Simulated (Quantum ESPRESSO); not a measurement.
# CdSe (Cadmoselite): functionals and potentials for phonons

Wanted: the same phonon run on CdSe (Cadmoselite) at several levels.

Main program and level: Quantum ESPRESSO 7.5; DFT LDA, scalar-relativistic, plane waves, GBRV ultrasoft pseudopotentials.

The database entry behind the starting cell differs from later determinations by our own check (inner coordinate of an old entry), so it need not match the best structure at ambient conditions.

## 1. Starting point

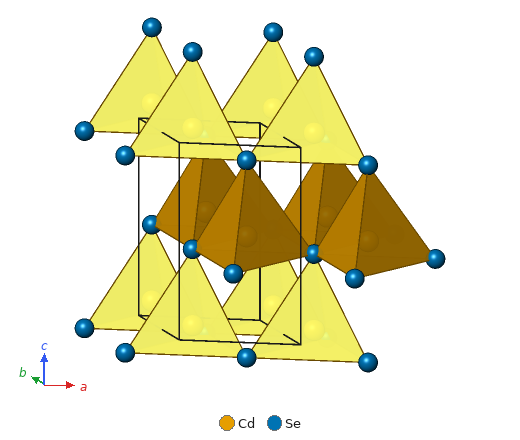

Start, viewed slightly off an axis; cadmium orange, selenium blue. 2×2×1 cells are drawn. Some periodic images of atoms are drawn too.

Structure file:

```cif
data_structure
_symmetry_space_group_name_H-M 'P6_3mc'
_symmetry_Int_Tables_number 186
_cell_length_a 4.3000
_cell_length_b 4.3000
_cell_length_c 7.0200
_cell_angle_alpha 90.000
_cell_angle_beta 90.000
_cell_angle_gamma 120.000
_cell_volume 112.41
loop_
_atom_site_label
_atom_site_type_symbol
_atom_site_symmetry_multiplicity
_atom_site_Wyckoff_symbol
_atom_site_fract_x
_atom_site_fract_y
_atom_site_fract_z
_atom_site_occupancy
Cd1 Cd 2 b 0.33333 0.66667 0.00000 1
Se1 Se 2 b 0.33333 0.66667 0.38500 1
```

## 2. A first look

A cheap run with smearing and empty bands tells whether the crystal has a gap, which decides between fixed occupations and smearing later on.

Input file probe.in:

```
&control
   calculation = 'scf'
   prefix = 'x'
   outdir = './tmp'
   pseudo_dir = './pseudo'
   tprnfor = .true.
   tstress = .true.
   verbosity = 'high'
/
&system
   ibrav = 4
   celldm(1) = 8.12582234
   celldm(3) = 1.63255814
   nat = 4
   ntyp = 2
   ecutwfc = 40.0
   ecutrho = 240.0
   occupations = 'smearing'
   smearing = 'gaussian'
   degauss = 0.01
/
&electrons
   conv_thr = 1.0d-07
   mixing_beta = 0.7
   electron_maxstep = 100
/
ATOMIC_SPECIES
 Cd    112.4140  Cd.upf
 Se     78.9710  Se.upf
ATOMIC_POSITIONS crystal
 Cd     0.333333330   0.666666670   0.000000000
 Cd     0.666666670   0.333333330   0.500000000
 Se     0.333333330   0.666666670   0.385000000
 Se     0.666666670   0.333333330   0.885000000
K_POINTS automatic
 6 6 4 0 0 0
```

On the command line:

```
$ OMP_NUM_THREADS=1 mpirun -n 8 pw.x -nk 8 -in probe.in > probe.out
```

Output:

```text
[banners, grids, parts of the stress and lines that vanish by symmetry left out]
Program PWSCF v.7.5
     bravais-lattice index     =            4
     lattice parameter (alat)  =       8.1258  a.u.
[...]
kinetic-energy cutoff     =      40.0000  Ry
     charge density cutoff     =     240.0000  Ry
     scf convergence threshold =      1.0E-07
[...]
Exchange-correlation= SLA  PZ   NOGX NOGC
                           (   1   1   0   0   0   0   0)
[...]
12 Sym. Ops. (no inversion) found ( 6 have fractional translation)
[...]
(     0          1          0      )
                  (     0          0          1      )
[...]
(  0.0000000  1.0000000  0.0000000 )
                  (  0.0000000  0.0000000  1.0000000 )
[...]
(     0         -1          0      )       (  0.0000000 )
[...]
(     0          0          1      )
[...]
( -0.8660254 -0.5000000  0.0000000 )
                  (  0.0000000  0.0000000  1.0000000 )
[...]
number of k points=    21  Gaussian smearing, width (Ry)=  0.0100
[...]
End of self-consistent calculation
[...]
the Fermi energy is     5.2230 ev
!    total energy              =    -315.56945489 Ry
[...]
convergence has been achieved in   8 iterations
[...]
atom    1 type  1   force =     0.00000000    0.00000000    0.01014217
     atom    2 type  1   force =    -0.00000000   -0.00000000    0.01014217
     atom    3 type  2   force =     0.00000000    0.00000000   -0.01014217
     atom    4 type  2   force =     0.00000000    0.00000000   -0.01014217
[...]
Total force =     0.020284     Total SCF correction =     0.000081
[...]
total   stress  (Ry/bohr**3)                   (kbar)     P=      -17.91
[...]
XML data file, charge density, pseudopotentials, collected wavefunctions

   JOB DONE.
```

The job ended after 6.3 s (8 MPI ranks of Arm Neoverse V1, shared host).

This step gave:

```yaml
volume_per_atom: 28.10 Å³
pressure: -1.791 GPa
gap_on_the_k_mesh: 0.3983 eV
```

A gap of 0.40 eV opens on this mesh, so the crystal is taken as an insulator; the start stands at -1.8 GPa.

## 3. Relaxing the cell and atoms

The relaxation runs at a cutoff a fifth above that of the response, since stress converges more slowly with the basis than frequencies do. Forces and stress are brought to rest with tight thresholds.

Input file relax.in:

```
&control
   calculation = 'vc-relax'
   prefix = 'x'
   outdir = './tmp'
   pseudo_dir = './pseudo'
   tprnfor = .true.
   tstress = .true.
   forc_conv_thr = 2.0d-05
   etot_conv_thr = 1.0d-07
   nstep = 40
/
&system
   ibrav = 4
   celldm(1) = 8.12582234
   celldm(3) = 1.63255814
   nat = 4
   ntyp = 2
   ecutwfc = 48
   ecutrho = 288.0
   occupations = 'fixed'
   nbnd = 20
/
&electrons
   conv_thr = 1.0d-11
   mixing_beta = 0.7
   electron_maxstep = 100
/
&ions
/
&cell
   press_conv_thr = 0.2
/
ATOMIC_SPECIES
 Cd    112.4140  Cd.upf
 Se     78.9710  Se.upf
ATOMIC_POSITIONS crystal
 Cd     0.333333330   0.666666670   0.000000000
 Cd     0.666666670   0.333333330   0.500000000
 Se     0.333333330   0.666666670   0.385000000
 Se     0.666666670   0.333333330   0.885000000
K_POINTS automatic
 6 6 4 0 0 0
```

On the command line:

```
$ OMP_NUM_THREADS=1 mpirun -n 8 pw.x -nk 8 -in relax.in > relax.out
```

Output:

```text
[banners, grids, parts of the stress and lines that vanish by symmetry left out]
[banner, memory and clock lines left out]
Program PWSCF v.7.5

[...]
kinetic-energy cutoff     =      48.0000  Ry
     charge density cutoff     =     288.0000  Ry
     scf convergence threshold =      1.0E-11
[...]
energy convergence thresh.=      1.0E-07
     force convergence thresh. =      2.0E-05
     press convergence thresh. =      2.0E-01
     Exchange-correlation= SLA  PZ   NOGX NOGC
                           (   1   1   0   0   0   0   0)
[...]
12 Sym. Ops. (no inversion) found ( 6 have fractional translation)
[...]
number of k points=    21
[...]
End of self-consistent calculation
[...]
highest occupied, lowest unoccupied level (ev):     5.0046    5.4029
!    total energy              =    -315.57048024 Ry
[...]
convergence has been achieved in  12 iterations
[...]
atom    1 type  1   force =     0.00000000   -0.00000000    0.01011493
     atom    2 type  1   force =     0.00000000    0.00000000    0.01011493
     atom    3 type  2   force =     0.00000000    0.00000000   -0.01011493
     atom    4 type  2   force =     0.00000000   -0.00000000   -0.01011493
     Total force =     0.020230     Total SCF correction =     0.000001
[...]
total   stress  (Ry/bohr**3)                   (kbar)     P=      -17.27
[...]
number of bfgs steps    =   0
[...]
CELL_PARAMETERS (alat=  8.12582234)
[...]
ATOMIC_POSITIONS (crystal)
Cd               0.3333333300        0.6666666700        0.0007624772
Cd               0.6666666700        0.3333333300        0.5007624772
Se               0.3333333300        0.6666666700        0.3842375228
Se               0.6666666700        0.3333333300        0.8842375228
[...]
New effective cutoffs (rho, wfc):  290.37   48.45
[...]
End of self-consistent calculation
[...]
highest occupied, lowest unoccupied level (ev):     5.1152    5.5241
!    total energy              =    -315.57168896 Ry
[...]
convergence has been achieved in   8 iterations
[...]
atom    1 type  1   force =     0.00000000   -0.00000000    0.00834342
     atom    2 type  1   force =    -0.00000000    0.00000000    0.00834342
     atom    3 type  2   force =     0.00000000    0.00000000   -0.00834342
     atom    4 type  2   force =     0.00000000    0.00000000   -0.00834342
     Total force =     0.016687     Total SCF correction =     0.000002
[...]
total   stress  (Ry/bohr**3)                   (kbar)     P=      -13.43
[...]
number of bfgs steps    =   1
[...]
CELL_PARAMETERS (alat=  8.12582234)
[...]
ATOMIC_POSITIONS (crystal)
[...]
New effective cutoffs (rho, wfc):  293.32   48.96
[...]
End of self-consistent calculation
[...]
highest occupied, lowest unoccupied level (ev):     5.2390    5.6612
!    total energy              =    -315.57268250 Ry
[...]
convergence has been achieved in   8 iterations
[...]
atom    1 type  1   force =     0.00000000    0.00000000    0.00591604
     atom    2 type  1   force =    -0.00000000   -0.00000000    0.00591604
     atom    3 type  2   force =     0.00000000    0.00000000   -0.00591604
     atom    4 type  2   force =    -0.00000000    0.00000000   -0.00591604
     Total force =     0.011832     Total SCF correction =     0.000001
[...]
number of bfgs steps    =  12
[...]
highest occupied, lowest unoccupied level (ev):     5.4765    5.9041
!    total energy              =    -315.57346734 Ry
[...]
convergence has been achieved in   6 iterations
[...]
Total force =     0.000131     Total SCF correction =     0.000000
[...]
total   stress  (Ry/bohr**3)                   (kbar)     P=        0.07
[...]
number of bfgs steps    =  13
[...]
resetting bfgs history
[...]
highest occupied, lowest unoccupied level (ev):     5.4770    5.9045
!    total energy              =    -315.57346823 Ry
[...]
convergence has been achieved in   6 iterations
[...]
Total force =     0.000121     Total SCF correction =     0.000000
[...]
total   stress  (Ry/bohr**3)                   (kbar)     P=        0.09
[...]
number of bfgs steps    =  13
[...]
New effective cutoffs (rho, wfc):  294.95   49.18
[...]
highest occupied, lowest unoccupied level (ev):     5.4761    5.9034
!    total energy              =    -315.57346831 Ry
[...]
convergence has been achieved in   6 iterations
[...]
Total force =     0.000043     Total SCF correction =     0.000000
[...]
total   stress  (Ry/bohr**3)                   (kbar)     P=        0.05
[...]
number of bfgs steps    =  14
[...]
CELL_PARAMETERS (alat=  8.12582234)
[...]
ATOMIC_POSITIONS (crystal)
[...]
New effective cutoffs (rho, wfc):  294.92   49.17
[...]
End of self-consistent calculation
[...]
highest occupied, lowest unoccupied level (ev):     5.4750    5.9022
!    total energy              =    -315.57346834 Ry
[...]
convergence has been achieved in   6 iterations
[...]
atom    1 type  1   force =    -0.00000000   -0.00000000   -0.00001791
     atom    2 type  1   force =     0.00000000   -0.00000000   -0.00001791
     atom    3 type  2   force =    -0.00000000   -0.00000000    0.00001791
     atom    4 type  2   force =    -0.00000000    0.00000000    0.00001791
     Total force =     0.000036     Total SCF correction =     0.000000
[...]
total   stress  (Ry/bohr**3)                   (kbar)     P=        0.00
[...]
bfgs converged in  18 scf cycles and  15 bfgs steps
[...]
End of BFGS Geometry Optimization
     Final enthalpy           =    -315.5734683372 Ry
     File ./tmp/x.bfgs deleted, as requested
[...]
CELL_PARAMETERS (alat=  8.12582234)
[...]
ATOMIC_POSITIONS (crystal)
[...]
Se               0.3333333300        0.6666666700        0.3801662835
Se               0.6666666700        0.3333333300        0.8801662835
[...]
Final scf calculation at the relaxed structure.
[...]
kinetic-energy cutoff     =      48.0000  Ry
     charge density cutoff     =     288.0000  Ry
     scf convergence threshold =      1.0E-13
[...]
press convergence thresh. =      2.0E-01
     Exchange-correlation= SLA  PZ   NOGX NOGC
                           (   1   1   0   0   0   0   0)
[...]
12 Sym. Ops. (no inversion) found ( 6 have fractional translation)
[...]
number of k points=    21
[...]
End of self-consistent calculation
[...]
highest occupied, lowest unoccupied level (ev):     5.4750    5.9022
!    total energy              =    -315.57305736 Ry
[...]
convergence has been achieved in  17 iterations
[...]
atom    1 type  1   force =     0.00000000    0.00000000   -0.00001898
     atom    2 type  1   force =     0.00000000    0.00000000   -0.00001898
     atom    3 type  2   force =    -0.00000000   -0.00000000    0.00001898
     atom    4 type  2   force =     0.00000000    0.00000000    0.00001898
     Total force =     0.000038     Total SCF correction =     0.000001
[...]
total   stress  (Ry/bohr**3)                   (kbar)     P=        0.95
[...]
XML data file, charge density, pseudopotentials, collected wavefunctions
```

The job ended after 2 min (8 MPI ranks).

Relaxation path:

| step | energy less that of the first step (eV) | largest force (eV/Å) | pressure (GPa) | volume (Å³) |
| --- | --- | --- | --- | --- |
| 1 | 0.0000 | 0.2601 | -1.73 | 112.41 |
| 2 | -0.0164 | 0.2145 | -1.34 | 111.42 |
| 3 | -0.0300 | 0.1521 | -0.89 | 110.34 |
| 4 | -0.0392 | 0.0306 | -0.10 | 108.68 |
| 5 | -0.0394 | 0.0162 | 0.01 | 108.48 |
| 6 | -0.0396 | 0.0100 | 0.06 | 108.37 |
| 7 | -0.0398 | 0.0076 | 0.10 | 108.31 |
| 8 | -0.0401 | 0.0068 | 0.11 | 108.28 |
| 9 | -0.0404 | 0.0065 | 0.11 | 108.28 |
| 10 | -0.0406 | 0.0059 | 0.08 | 108.34 |
| 11 | -0.0406 | 0.0046 | 0.04 | 108.41 |
| 12 | -0.0406 | 0.0030 | 0.02 | 108.45 |
| 13 | -0.0406 | 0.0010 | 0.00 | 108.49 |
| 14 | -0.0407 | 0.0025 | 0.01 | 108.46 |
| 15 | -0.0406 | 0.0017 | 0.01 | 108.47 |
| 16 | -0.0407 | 0.0016 | 0.01 | 108.47 |
| 17 | -0.0407 | 0.0006 | 0.01 | 108.48 |
| 18 | -0.0407 | 0.0005 | 0.00 | 108.49 |
| 19 | -0.0351 | 0.0005 | 0.10 | 108.49 |

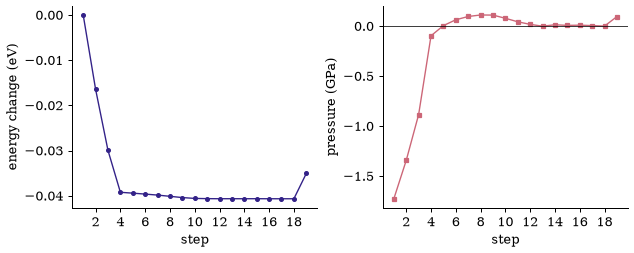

Energy and pressure along the relaxation.

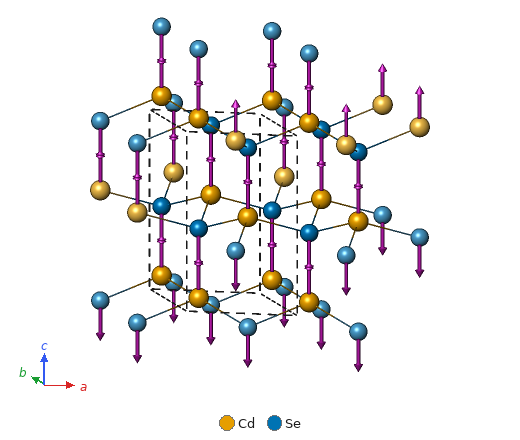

Displacements in the relaxation, exaggerated, measured against the changing cell; the longest in the cell stands for 0.03 Å. 2×2×1 cells are drawn. Some periodic images of atoms are drawn too.

| conventional cell, symmetrised | before | after | change |
| --- | --- | --- | --- |
| a (Å) | 4.300 | 4.248 | -1.2 % |
| b (Å) | 4.300 | 4.248 | -1.2 % |
| c (Å) | 7.020 | 6.941 | -1.1 % |
| volume (Å³/atom) | 28.10 | 27.12 | -3.5 % |

The atoms that moved most (Å, as changes of fractional coordinates times the final cell):

| atom | dx | dy | dz | length |
| --- | --- | --- | --- | --- |
| Se4 | 0.000 | 0.000 | -0.034 | 0.034 |
| Cd2 | 0.000 | 0.000 | 0.034 | 0.034 |
| Cd1 | 0.000 | 0.000 | 0.034 | 0.034 |
| Se3 | 0.000 | 0.000 | -0.034 | 0.034 |

Final coordinates:

```
CELL_PARAMETERS angstrom
4.24837 0.00000 0.00000
-2.12419 3.67920 0.00000
0.00000 0.00000 6.94069
ATOMIC_POSITIONS crystal
Cd 0.33333 0.66667 0.00483
Cd 0.66667 0.33333 0.50483
Se 0.33333 0.66667 0.38017
Se 0.66667 0.33333 0.88017
```

The last row of the table of steps is pw.x's closing run on a basis chosen anew for the final cell, so its energy can jump.

This step gave:

```yaml
volume_per_atom: 27.12 Å³
pressure: 0.09500 GPa
gap_on_the_k_mesh: 0.4272 eV
```

The volume changes by -3.5 % from the cell with which this run began.

## 4. Self-consistent run for the response

Perturbation theory inherits every error of the wavefunctions, so the threshold is set near the limit of the arithmetic. With a gap, occupations are fixed, which also allows the response to an electric field.

Input file scf.in:

```
&control
   calculation = 'scf'
   prefix = 'x'
   outdir = './tmp'
   pseudo_dir = './pseudo'
   tprnfor = .true.
   tstress = .true.
/
&system
   ibrav = 4
   celldm(1) = 8.02825567
   celldm(3) = 1.63373127
   nat = 4
   ntyp = 2
   ecutwfc = 40.0
   ecutrho = 240.0
   occupations = 'fixed'
   nbnd = 20
/
&electrons
   conv_thr = 1.0d-12
   mixing_beta = 0.7
   electron_maxstep = 100
/
ATOMIC_SPECIES
 Cd    112.4140  Cd.upf
 Se     78.9710  Se.upf
ATOMIC_POSITIONS crystal
 Cd     0.333333333   0.666666667   0.004833716
 Cd     0.666666667   0.333333333   0.504833716
 Se     0.333333333   0.666666667   0.380166284
 Se     0.666666667   0.333333333   0.880166283
K_POINTS automatic
 6 6 4 0 0 0
```

On the command line:

```
$ OMP_NUM_THREADS=1 mpirun -n 8 pw.x -nk 8 -in scf.in > scf.out
```

Output:

```text
[banners, grids, parts of the stress and lines that vanish by symmetry left out]
[banner, memory and clock lines left out]
Program PWSCF v.7.5

[...]
kinetic-energy cutoff     =      40.0000  Ry
     charge density cutoff     =     240.0000  Ry
     scf convergence threshold =      1.0E-12
[...]
Exchange-correlation= SLA  PZ   NOGX NOGC
                           (   1   1   0   0   0   0   0)
[...]
12 Sym. Ops. (no inversion) found ( 6 have fractional translation)
[...]
number of k points=    21
[...]
End of self-consistent calculation
[...]
highest occupied, lowest unoccupied level (ev):     5.4753    5.9022
!    total energy              =    -315.57202565 Ry
[...]
convergence has been achieved in  12 iterations
[...]
atom    1 type  1   force =     0.00000000   -0.00000000   -0.00001818
     atom    2 type  1   force =     0.00000000    0.00000000   -0.00001818
     atom    3 type  2   force =     0.00000000    0.00000000    0.00001818
     atom    4 type  2   force =     0.00000000    0.00000000    0.00001818
     Total force =     0.000036     Total SCF correction =     0.000000
[...]
total   stress  (Ry/bohr**3)                   (kbar)     P=        0.66
[...]
XML data file, charge density, pseudopotentials, collected wavefunctions
```

Run time: 9.2 s. Hardware: 8 MPI ranks.

Numbers from this step:

- pressure: 0.06533 GPa
- gap on the k-mesh: 0.4269 eV

The cell stands at 0.065 GPa, close enough for phonons.

[end of part 1 of 5]

[Host names and launcher messages were left out of these logs when they were recorded.]

[Logs are printed without paths, hosts, clocks, repeated set-up lines and the standing remarks that a program may print on its own settings, such as how far it seeks lower states.]

[Hosts, paths, dates, database ids (printed as entryN), source tags and the programs' standing remarks are cut or masked in the printed files.]
